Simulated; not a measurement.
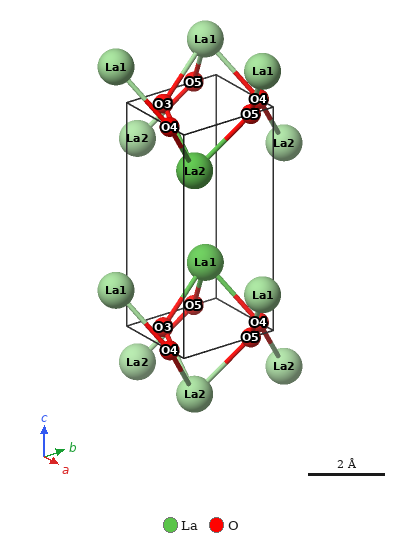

Figure 1. The starting structure (ball-and-stick view of the cell of the calculation, seen slightly off an axis; neighbours outside the cell are drawn fainter; atoms are numbered from 1 in the order of the input).

**Run report: La$_{2}$O$_{3}$, geometry relaxation (part 1 of 2)**

- system: La$_{2}$O$_{3}$ (P321, 5 atoms in the cell)
- method: DFT r2SCAN, scalar-relativistic, plane waves, PAW, no spin polarisation

The structure derives from an entry of the Crystallography Open Database. Figures and captions count atoms from 1; the log counts them from 0 in places.

## Input
```yaml
crystal:
  lattice:
    - [3.9299994531, 0.0, 0.0]
    - [-1.9649997266, 3.4034793633, 0.0]
    - [0.0, 0.0, 6.1199990384]
  atoms:
    - { symbol: La, position: [0.3333333333, 0.6666666667, 0.25] }
    - { symbol: La, position: [0.6666666667, 0.3333333333, 0.75] }
    - { symbol: O, position: [0.25, 0.25, 0.0] }
    - { symbol: O, position: [0.75, 0.0, 0.0] }
    - { symbol: O, position: [0.0, 0.75, 0.0] }
basis:
  ecutwfc: 500
  ecutrho_ratio: 4
kpoints:
  mp_grid: { grid: [8, 8, 6] }
hamiltonian:
  xc: r2scan
scf:
  occupations: { method: gaussian, width: 0.05 }
output:
  forces: true
  stress: true
  eigenvalues: true
relax:
  f_tol: 0.02
  max_steps: 40
  cell: { stress_tol: 0.2, fix: [volume] }
```

Run as:
```bash
dft run input.yaml --threads 8 --pin off --max-ram 15360MiB --backend cpu --events-out ev --progress --plain --runs-dir out
```

## Log
```
Engine: dft, x86_64-unknown-linux-gnu
Pseudopotentials: kind: paw
Pseudopotential: La, paw, valence charge 11, recommended cutoff 500 eV (meta_gga), La.paw
Pseudopotential: O, paw, valence charge 6, recommended cutoff 500 eV (meta_gga), O.paw
Functional definition: r2SCAN
  parameter k0 = 0.174
  parameter k1 = 0.065
  parameter a1 = 4.9479
  exchange = r2scan_x(k0 = k0, k1 = k1, a1 = a1)
  correlation = r2scan_c
Crystal: 5 atoms, lattice volume = 81.859 Å³
Basis set: ecut = 500 eV, 2069 PW (Γ), exchange–correlation on 120×120×180 points (64 copies of the dense FFT grid, shifted against one another)
Bands: 25, of which v1, the nominal top of the filled ones, is band 20 counted from 1 (19 counted from 0)
Symmetry: 6 space group operations
Space group: P321 (ITA 150), of the structure as read, at distance tolerance 4.3e-5 Å
k-points: 50 of 384 (time reversal used)
Non-local potential: La, projectors of the file, l = 0: 3, l = 1: 2, l = 2: 2, l = 3: 3
Non-local potential: O, projectors of the file, l = 0: 2, l = 1: 2, l = 2: 1
PAW form: soft (Blöchl's): semilocal exchange-correlation on the pseudo side does not see the compensation charge
PAW frozen core: La, regenerated for the run's functional (the file was generated under x = pbe(κ = 0.804, μ = 0.2195149727645171), c = pbe(β = 0.06672455060314922))
PAW frozen core: O, regenerated for the run's functional (the file was generated under x = pbe(κ = 0.804, μ = 0.2195149727645171), c = pbe(β = 0.06672455060314922))
PAW one-centre angular grid: La, 974 points (default); XC on 160 Gauss nodes
PAW one-centre angular grid: O, 302 points (default); XC on 160 Gauss nodes
Initial density: superposition of atomic densities (neutral atoms: chi_scale 0, normalization atom), corrected by the library's trained network
Initial wavefunctions: pseudopotential atomic-orbital guess
Functional: x = r2scan, c = r2scan; τ floored in thin density (d = 2e-4 eV/Å³)
SCF iter   1: F=—  HF=-14229.945516 eV  |F-HF|=—  |Δ(HF+E_count)|=         —  Δρ=5.32e-2  dr2=5.47e0  dr2_τ=7.10e-1  ethr=1.77e-3  ⟨swp⟩=6.9  Hψ=6393  notcnv=0
preconditioner: auto → Kerker (q_TF=auto, 2.421 Å⁻¹)  [metal: Δε(μ)=0.037 eV  Ē_g=12.371 eV  σ=0.050 eV  W_gap=0.40  n_scr=22 (ndim 8)  ℏωp=23.9 eV  f_vac=0.000  D(μ)=3.87/eV (n_scr^D=34)]
SCF iter   2: F=—  HF=-14229.922727 eV  |F-HF|=—  |Δ(HF+E_count)|=   2.28e-2  Δρ=4.96e-2  dr2=2.32e0  dr2_τ=3.85e-1  ethr=1.77e-3  ⟨swp⟩=3.4  Hψ=3020  notcnv=0  defer=10
SCF iter   3: F=—  HF=-14229.812706 eV  |F-HF|=—  |Δ(HF+E_count)|=   1.10e-1  Δρ=7.45e-3  dr2=1.71e-1  dr2_τ=1.98e-3  ethr=1.77e-3  ⟨swp⟩=2.9  Hψ=2099  notcnv=0  defer=13
SCF iter   4: F=—  HF=-14229.804183 eV  |F-HF|=—  |Δ(HF+E_count)|=   8.52e-3  Δρ=8.36e-3  dr2=1.03e-1  dr2_τ=4.10e-3  ethr=4.28e-4  ⟨swp⟩=4.1  Hψ=2566  notcnv=0  defer=22
SCF iter   5: F=—  HF=-14229.801260 eV  |F-HF|=—  |Δ(HF+E_count)|=   2.92e-3  Δρ=2.96e-3  dr2=1.04e-2  dr2_τ=1.68e-4  ethr=2.56e-4  ⟨swp⟩=2.0  Hψ=1550  notcnv=0  defer=22
SCF iter   6: F=—  HF=-14229.801102 eV  |F-HF|=—  |Δ(HF+E_count)|=   1.58e-4  Δρ=6.97e-4  dr2=1.57e-3  dr2_τ=7.44e-5  ethr=2.60e-5  ⟨swp⟩=2.0  Hψ=1922  notcnv=0  defer=22
SCF iter   7: F=—  HF=-14229.801138 eV  |F-HF|=—  |Δ(HF+E_count)|=   3.64e-5  Δρ=5.94e-4  dr2=1.03e-3  dr2_τ=6.37e-6  ethr=3.93e-6  ⟨swp⟩=1.4  Hψ=1257  notcnv=0  defer=22
SCF iter   8: F=—  HF=-14229.801128 eV  |F-HF|=—  |Δ(HF+E_count)|=   1.05e-5  Δρ=1.38e-4  dr2=4.52e-5  dr2_τ=3.88e-7  ethr=2.57e-6  ⟨swp⟩=1.0  Hψ=1229  notcnv=0  defer=22
SCF iter   9: F=—  HF=-14229.801127 eV  |F-HF|=—  |Δ(HF+E_count)|=   4.30e-7  Δρ=1.95e-5  dr2=4.38e-7  dr2_τ=1.48e-8  ethr=1.13e-7  ⟨swp⟩=2.4  Hψ=2070  notcnv=0  defer=22
SCF iter  10: F=-14229.801128 eV  HF=-14229.801128 eV  |F-HF|=1.64e-8  |Δ(HF+E_count)|=   2.20e-7  Δρ=5.58e-6  dr2=2.49e-8  dr2_τ=1.49e-9  ethr=2.50e-10  ⟨swp⟩=9.3  Hψ=6684  notcnv=0
SCF 1 converged in 10 iterations: F = -14229.801128 eV  dr2 = 2.49e-8
  greatest PAW one-centre occupation: 0.967 electrons in one spin orbital (limit 2), on the La atom at site 1 (counted from 0), in its partial waves of l = 0
relax step   1: F+E_penalty+E_count = -14229.80112758 eV  Δ(F+E_penalty+E_count) = +0.000e0 eV  max|allowed force component| = 8.267e0 eV/Å  Δτ_max = 0.0000 Å  P = +41.268 GPa  Ω = 81.859 Å³  fix = [volume]  reactions: volume +41.268 GPa  (10 SCF iters, dr2 threshold 1.00e-7 eV, accepted)
Basis set: ecut = 500 eV, 2115 PW (Γ), exchange–correlation on 120×120×180 points (64 copies of the dense FFT grid, shifted against one another)
Initial density: handed on by an earlier stage of this run
Initial wavefunctions: those handed on with the density
SCF iter   1: F=—  HF=-14232.010220 eV  |F-HF|=—  |Δ(HF+E_count)|=         —  Δρ=3.08e-2  dr2=1.34e0  dr2_τ=1.04e0  ethr=3.10e-3  ⟨swp⟩=16.2  Hψ=9370  notcnv=0
preconditioner: auto → Kerker (q_TF=auto, 2.421 Å⁻¹)  [metal: Δε(μ)=0.010 eV  Ē_g=12.198 eV  σ=0.050 eV  W_gap=0.11  n_scr=22 (ndim 8)  ℏωp=24.6 eV  f_vac=0.000  D(μ)=5.22/eV (n_scr^D=54)]
SCF iter   2: F=—  HF=-14232.210294 eV  |F-HF|=—  |Δ(HF+E_count)|=   2.00e-1  Δρ=2.82e-2  dr2=5.91e-1  dr2_τ=9.30e-2  ethr=3.10e-3  ⟨swp⟩=3.0  Hψ=2343  notcnv=0  defer=14
SCF iter   3: F=—  HF=-14232.191757 eV  |F-HF|=—  |Δ(HF+E_count)|=   1.85e-2  Δρ=1.18e-2  dr2=2.11e-1  dr2_τ=6.84e-3  ethr=1.48e-3  ⟨swp⟩=2.5  Hψ=1787  notcnv=0  defer=14
SCF iter   4: F=—  HF=-14232.178308 eV  |F-HF|=—  |Δ(HF+E_count)|=   1.34e-2  Δρ=3.92e-3  dr2=2.67e-2  dr2_τ=2.58e-4  ethr=5.27e-4  ⟨swp⟩=2.0  Hψ=1657  notcnv=0  defer=17
SCF iter   5: F=—  HF=-14232.179260 eV  |F-HF|=—  |Δ(HF+E_count)|=   9.52e-4  Δρ=1.12e-3  dr2=1.87e-3  dr2_τ=3.48e-5  ethr=6.67e-5  ⟨swp⟩=2.5  Hψ=2172  notcnv=0  defer=17
SCF iter   6: F=—  HF=-14232.179594 eV  |F-HF|=—  |Δ(HF+E_count)|=   3.34e-4  Δρ=2.42e-4  dr2=4.79e-5  dr2_τ=1.82e-6  ethr=4.68e-6  ⟨swp⟩=2.4  Hψ=1828  notcnv=0  defer=17
SCF iter   7: F=—  HF=-14232.179607 eV  |F-HF|=—  |Δ(HF+E_count)|=   1.21e-5  Δρ=1.03e-4  dr2=7.88e-6  dr2_τ=5.76e-7  ethr=1.20e-7  ⟨swp⟩=2.0  Hψ=2132  notcnv=0  defer=17
SCF iter   8: F=-14232.179609 eV  HF=-14232.179609 eV  |F-HF|=1.18e-7  |Δ(HF+E_count)|=   2.11e-6  Δρ=1.64e-5  dr2=4.50e-7  dr2_τ=6.66e-9  ethr=1.25e-9  ⟨swp⟩=7.9  Hψ=7399  notcnv=0
SCF 2 converged in 8 iterations: F = -14232.179609 eV  dr2 = 4.50e-7
relax step   2: F+E_penalty+E_count = -14232.17960856 eV  Δ(F+E_penalty+E_count) = -2.378e0 eV  max|allowed force component| = 4.353e0 eV/Å  Δτ_max = 0.1092 Å  P = +25.539 GPa  Ω = 81.859 Å³  energy of the carried Pulay correction = +1.947e-15 eV  fix = [volume]  reactions: volume +25.539 GPa  (8 SCF iters, dr2 threshold 5.00e-7 eV, accepted)
[... from here on the SCF iterations and repeated set-up lines of each step are left out, up to the last step ...]
SCF 3 converged in 11 iterations: F = -14233.811075 eV  dr2 = 1.18e-7
relax step   3: F+E_penalty+E_count = -14233.81107533 eV  Δ(F+E_penalty+E_count) = -1.631e0 eV  max|allowed force component| = 2.795e0 eV/Å  Δτ_max = 0.0707 Å  P = +23.848 GPa  Ω = 81.859 Å³  fix = [volume]  reactions: volume +23.848 GPa  (11 SCF iters, dr2 threshold 5.00e-7 eV, accepted)
SCF 4 converged in 8 iterations: F = -14235.328802 eV  dr2 = 3.58e-8
relax step   4: F+E_penalty+E_count = -14235.32880208 eV  Δ(F+E_penalty+E_count) = -1.518e0 eV  max|allowed force component| = 1.288e0 eV/Å  Δτ_max = 0.0784 Å  P = +34.937 GPa  Ω = 81.859 Å³  energy of the carried Pulay correction = +3.895e-17 eV  fix = [volume]  reactions: volume +34.937 GPa  (8 SCF iters, dr2 threshold 5.00e-7 eV, accepted)
SCF 5 converged in 7 iterations: F = -14236.094885 eV  dr2 = 6.01e-8
relax step   5: F+E_penalty+E_count = -14236.09488492 eV  Δ(F+E_penalty+E_count) = -7.661e-1 eV  max|allowed force component| = 1.627e0 eV/Å  Δτ_max = 0.0390 Å  P = +33.791 GPa  Ω = 81.859 Å³  energy of the carried Pulay correction = -6.492e-18 eV  fix = [volume]  reactions: volume +33.791 GPa  (7 SCF iters, dr2 threshold 5.00e-7 eV, accepted)
SCF 6 converged in 7 iterations: F = -14236.897548 eV  dr2 = 1.10e-7
relax step   6: F+E_penalty+E_count = -14236.89754832 eV  Δ(F+E_penalty+E_count) = -8.027e-1 eV  max|allowed force component| = 6.512e-1 eV/Å  Δτ_max = 0.0657 Å  P = +29.057 GPa  Ω = 81.859 Å³  fix = [volume]  reactions: volume +29.057 GPa  (7 SCF iters, dr2 threshold 5.00e-7 eV, accepted)
SCF 7 converged in 7 iterations: F = -14237.672156 eV  dr2 = 9.94e-8
relax step   7: F+E_penalty+E_count = -14237.67215612 eV  Δ(F+E_penalty+E_count) = -7.746e-1 eV  max|allowed force component| = 9.314e-1 eV/Å  Δτ_max = 0.0459 Å  P = +27.146 GPa  Ω = 81.859 Å³  energy of the carried Pulay correction = +1.558e-16 eV  fix = [volume]  reactions: volume +27.146 GPa  (7 SCF iters, dr2 threshold 5.00e-7 eV, accepted)
SCF 8 converged in 7 iterations: F = -14238.425441 eV  dr2 = 3.33e-8
relax step   8: F+E_penalty+E_count = -14238.42544090 eV  Δ(F+E_penalty+E_count) = -7.533e-1 eV  max|allowed force component| = 9.587e-1 eV/Å  Δτ_max = 0.0528 Å  P = +23.910 GPa  Ω = 81.859 Å³  energy of the carried Pulay correction = +2.662e-15 eV  fix = [volume]  reactions: volume +23.910 GPa  (7 SCF iters, dr2 threshold 5.00e-7 eV, accepted)
SCF 9 converged in 7 iterations: F = -14239.181373 eV  dr2 = 1.78e-7
relax step   9: F+E_penalty+E_count = -14239.18137319 eV  Δ(F+E_penalty+E_count) = -7.559e-1 eV  max|allowed force component| = 1.039e0 eV/Å  Δτ_max = 0.0783 Å  P = +20.382 GPa  Ω = 81.859 Å³  energy of the carried Pulay correction = +2.597e-17 eV  fix = [volume]  reactions: volume +20.382 GPa  (7 SCF iters, dr2 threshold 5.00e-7 eV, accepted)
SCF 10 converged in 7 iterations: F = -14239.837775 eV  dr2 = 9.38e-8
relax step  10: F+E_penalty+E_count = -14239.83777467 eV  Δ(F+E_penalty+E_count) = -6.564e-1 eV  max|allowed force component| = 1.131e0 eV/Å  Δτ_max = 0.0934 Å  P = +16.442 GPa  Ω = 81.859 Å³  energy of the carried Pulay correction = +2.597e-17 eV  fix = [volume]  reactions: volume +16.442 GPa  (7 SCF iters, dr2 threshold 5.00e-7 eV, accepted)
SCF 11 converged in 7 iterations: F = -14240.371898 eV  dr2 = 6.38e-8
relax step  11: F+E_penalty+E_count = -14240.37189831 eV  Δ(F+E_penalty+E_count) = -5.341e-1 eV  max|allowed force component| = 1.088e0 eV/Å  Δτ_max = 0.1720 Å  P = +12.865 GPa  Ω = 81.859 Å³  energy of the carried Pulay correction = +2.597e-17 eV  fix = [volume]  reactions: volume +12.865 GPa  (7 SCF iters, dr2 threshold 5.00e-7 eV, accepted)
SCF 12 converged in 7 iterations: F = -14240.540002 eV  dr2 = 2.25e-7
relax step  12: F+E_penalty+E_count = -14240.54000231 eV  Δ(F+E_penalty+E_count) = -1.681e-1 eV  max|allowed force component| = 7.497e-1 eV/Å  Δτ_max = 0.1955 Å  P = +4.808 GPa  Ω = 81.859 Å³  energy of the carried Pulay correction = +1.298e-17 eV  fix = [volume]  reactions: volume +4.808 GPa  (7 SCF iters, dr2 threshold 5.00e-7 eV, accepted)
SCF 13 converged in 8 iterations: F = -14240.751544 eV  dr2 = 3.19e-8
relax step  13: F+E_penalty+E_count = -14240.75154398 eV  Δ(F+E_penalty+E_count) = -2.115e-1 eV  max|allowed force component| = 6.348e-1 eV/Å  Δτ_max = 0.1955 Å  P = +9.245 GPa  Ω = 81.859 Å³  energy of the carried Pulay correction = +2.597e-17 eV  fix = [volume]  reactions: volume +9.245 GPa  (8 SCF iters, dr2 threshold 5.00e-7 eV, accepted)
SCF 14 converged in 7 iterations: F = -14240.823026 eV  dr2 = 1.30e-7
relax step  14: F+E_penalty+E_count = -14240.82302606 eV  Δ(F+E_penalty+E_count) = -7.148e-2 eV  max|allowed force component| = 4.035e-1 eV/Å  Δτ_max = 0.1643 Å  P = +9.734 GPa  Ω = 81.859 Å³  energy of the carried Pulay correction = +1.298e-17 eV  fix = [volume]  reactions: volume +9.734 GPa  (7 SCF iters, dr2 threshold 5.00e-7 eV, accepted)
SCF 15 converged in 7 iterations: F = -14240.861178 eV  dr2 = 2.49e-7
relax step  15: F+E_penalty+E_count = -14240.86117833 eV  Δ(F+E_penalty+E_count) = -3.815e-2 eV  max|allowed force component| = 2.563e-1 eV/Å  Δτ_max = 0.1964 Å  P = +10.268 GPa  Ω = 81.859 Å³  fix = [volume]  reactions: volume +10.268 GPa  (7 SCF iters, dr2 threshold 5.00e-7 eV, accepted)
SCF 16 converged in 7 iterations: F = -14240.890663 eV  dr2 = 8.10e-8
relax step  16: F+E_penalty+E_count = -14240.89066314 eV  Δ(F+E_penalty+E_count) = -2.948e-2 eV  max|allowed force component| = 2.956e-2 eV/Å  Δτ_max = 0.1509 Å  P = +8.182 GPa  Ω = 81.859 Å³  energy of the carried Pulay correction = +2.597e-17 eV  fix = [volume]  reactions: volume +8.182 GPa  (7 SCF iters, dr2 threshold 5.00e-7 eV, accepted)
SCF 17 converged in 6 iterations: F = -14240.891235 eV  dr2 = 4.08e-8
relax step  17: F+E_penalty+E_count = -14240.89123498 eV  Δ(F+E_penalty+E_count) = -5.718e-4 eV  max|allowed force component| = 5.402e-3 eV/Å  Δτ_max = 0.0300 Å  P = +8.209 GPa  Ω = 81.859 Å³  energy of the carried Pulay correction = +2.597e-17 eV  fix = [volume]  reactions: volume +8.209 GPa  (6 SCF iters, dr2 threshold 5.46e-8 eV, accepted)
SCF 18 converged in 8 iterations: F = -14241.857434 eV  dr2 = 1.53e-10
relax step  18: F+E_penalty+E_count = -14241.85743381 eV  Δ(F+E_penalty+E_count) = -9.662e-1 eV  max|allowed force component| = 5.882e-3 eV/Å  Δτ_max = 0.0000 Å  P = +18.818 GPa  Ω = 81.859 Å³  fix = [volume]  reactions: volume +18.818 GPa  stress off target by 9.88e0 GPa on what of the cell is left free  SCF on the basis re-selected at this cell (its energy is not comparable with the rows above)  (8 SCF iters)
SCF 19 converged in 6 iterations: F = -14241.981813 eV  dr2 = 1.63e-7
relax step  19: F+E_penalty+E_count = -14241.98181290 eV  Δ(F+E_penalty+E_count) = -1.244e-1 eV  max|allowed force component| = 2.553e-3 eV/Å  Δτ_max = 0.0075 Å  P = +21.039 GPa  Ω = 81.859 Å³  energy of the carried Pulay correction = +1.391e-4 eV  fix = [volume]  reactions: volume +21.039 GPa  (6 SCF iters, dr2 threshold 5.00e-7 eV, accepted)
SCF 20 converged in 6 iterations: F = -14241.992562 eV  dr2 = 4.74e-8
relax step  20: F+E_penalty+E_count = -14241.99256176 eV  Δ(F+E_penalty+E_count) = -1.075e-2 eV  max|allowed force component| = 1.039e-2 eV/Å  Δτ_max = 0.0014 Å  P = +21.963 GPa  Ω = 81.859 Å³  energy of the carried Pulay correction = +1.953e-4 eV  fix = [volume]  reactions: volume +21.963 GPa  (6 SCF iters, dr2 threshold 5.00e-7 eV, accepted)
Basis set: ecut = 500 eV, 2051 PW (Γ), exchange–correlation on 160×160×96 points (64 copies of the dense FFT grid, shifted against one another)
iter 1 solved again at ethr=2.76e-8 eV; its pass at ethr=3.10e-3 eV (dr2=1.10e-5 eV) is discarded
SCF iter   1: F=—  HF=-14241.992189 eV  |F-HF|=—  |Δ(HF+E_count)|=         —  Δρ=1.70e-4  dr2=1.13e-6  dr2_τ=4.22e-6  ethr=2.76e-8  ⟨swp⟩=4.8  Hψ=11062  notcnv=0
preconditioner: auto → Resta (q_TF=auto, 2.421 Å⁻¹)  ε∞=4.4  [insulator: Δε(μ)=1.949 eV  Ē_g=13.316 eV  σ=0.050 eV  W_gap=1.00  n_scr=26 (ndim 8)  ℏωp=24.6 eV  f_vac=0.098  D(μ)=0.00/eV (n_scr^D=0)  ε∞_Penn≈4.4]
SCF iter   2: F=—  HF=-14241.992323 eV  |F-HF|=—  |Δ(HF+E_count)|=   1.33e-4  Δρ=8.66e-5  dr2=3.09e-7  dr2_τ=2.80e-6  ethr=2.84e-9  ⟨swp⟩=2.2  Hψ=2163  notcnv=0
SCF iter   3: F=—  HF=-14241.992334 eV  |F-HF|=—  |Δ(HF+E_count)|=   1.17e-5  Δρ=1.25e-5  dr2=9.92e-8  dr2_τ=2.21e-8  ethr=7.71e-10  ⟨swp⟩=2.0  Hψ=2185  notcnv=0
SCF iter   4: F=—  HF=-14241.992334 eV  |F-HF|=—  |Δ(HF+E_count)|=   7.36e-9  Δρ=1.95e-6  dr2=3.30e-9  dr2_τ=3.89e-10  ethr=2.48e-10  ⟨swp⟩=2.0  Hψ=1778  notcnv=0
SCF iter   5: F=-14241.992334 eV  HF=-14241.992334 eV  |F-HF|=2.78e-10  |Δ(HF+E_count)|=   2.96e-9  Δρ=8.21e-7  dr2=7.73e-10  dr2_τ=7.65e-11  ethr=2.00e-12  ⟨swp⟩=7.3  Hψ=5690  notcnv=0
SCF 21 converged in 5 iterations: F = -14241.992334 eV  dr2 = 7.73e-10
relax step  21: F+E_penalty+E_count = -14241.99233441 eV  Δ(F+E_penalty+E_count) = +2.274e-4 eV  max|allowed force component| = 1.039e-2 eV/Å  Δτ_max = 0.0000 Å  P = +21.965 GPa  Ω = 81.859 Å³  fix = [volume]  reactions: volume +21.965 GPa  stress off target by 7.64e-2 GPa on what of the cell is left free  SCF on the basis re-selected at this cell (its energy is not comparable with the rows above)  (5 SCF iters)
```

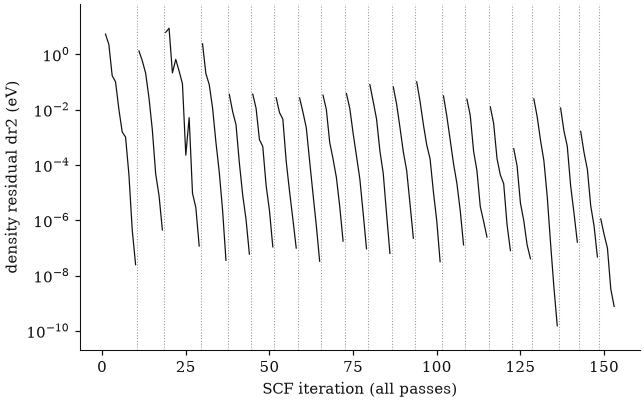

Figure 2. Convergence of the self-consistent field: density residual dr2 against the SCF iteration. The dotted lines part the SCF passes of the relaxation: geometry steps, rejected trials and re-solves on a re-selected basis. The 21 passes take 5 to 11 iterations each, 153 in all.

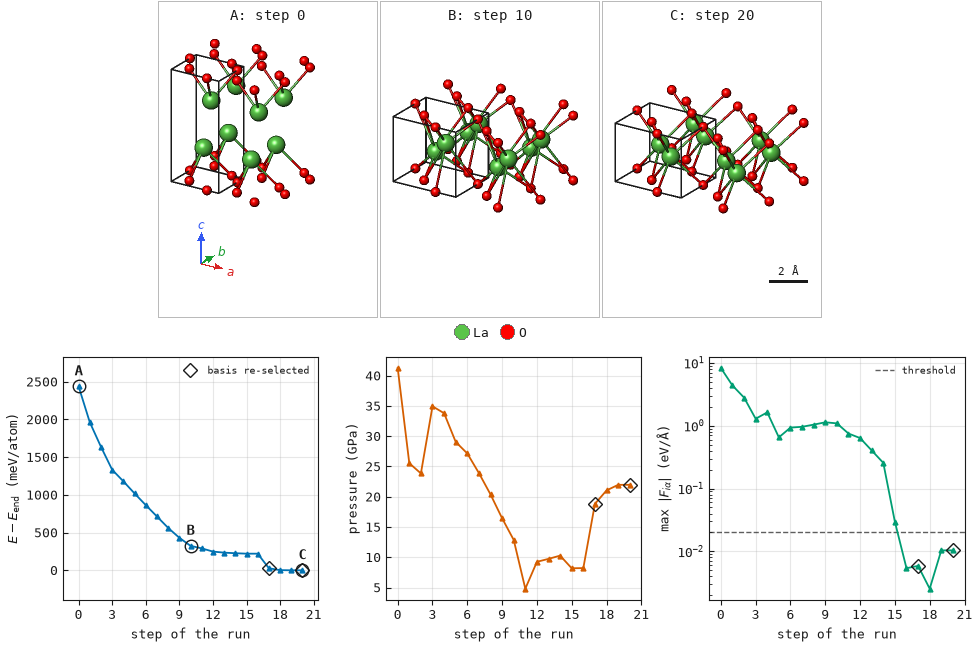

Figure 3. Frames of the relaxation (ball-and-stick view of the cell of the calculation, repeated 2 × 2 × 1, seen slightly off an axis) above the curves, on which the letters mark them (the first geometry is step 0 here and step 1 in the log).

Timing: the r2SCAN fixed-volume relaxation behind this (5 atoms in its input) took 2.7 min (wall time) on 8 threads of AMD EPYC (Zen 3), with a peak memory of 0.73 GiB. The host was shared, so the time is rough. The program was a development build.
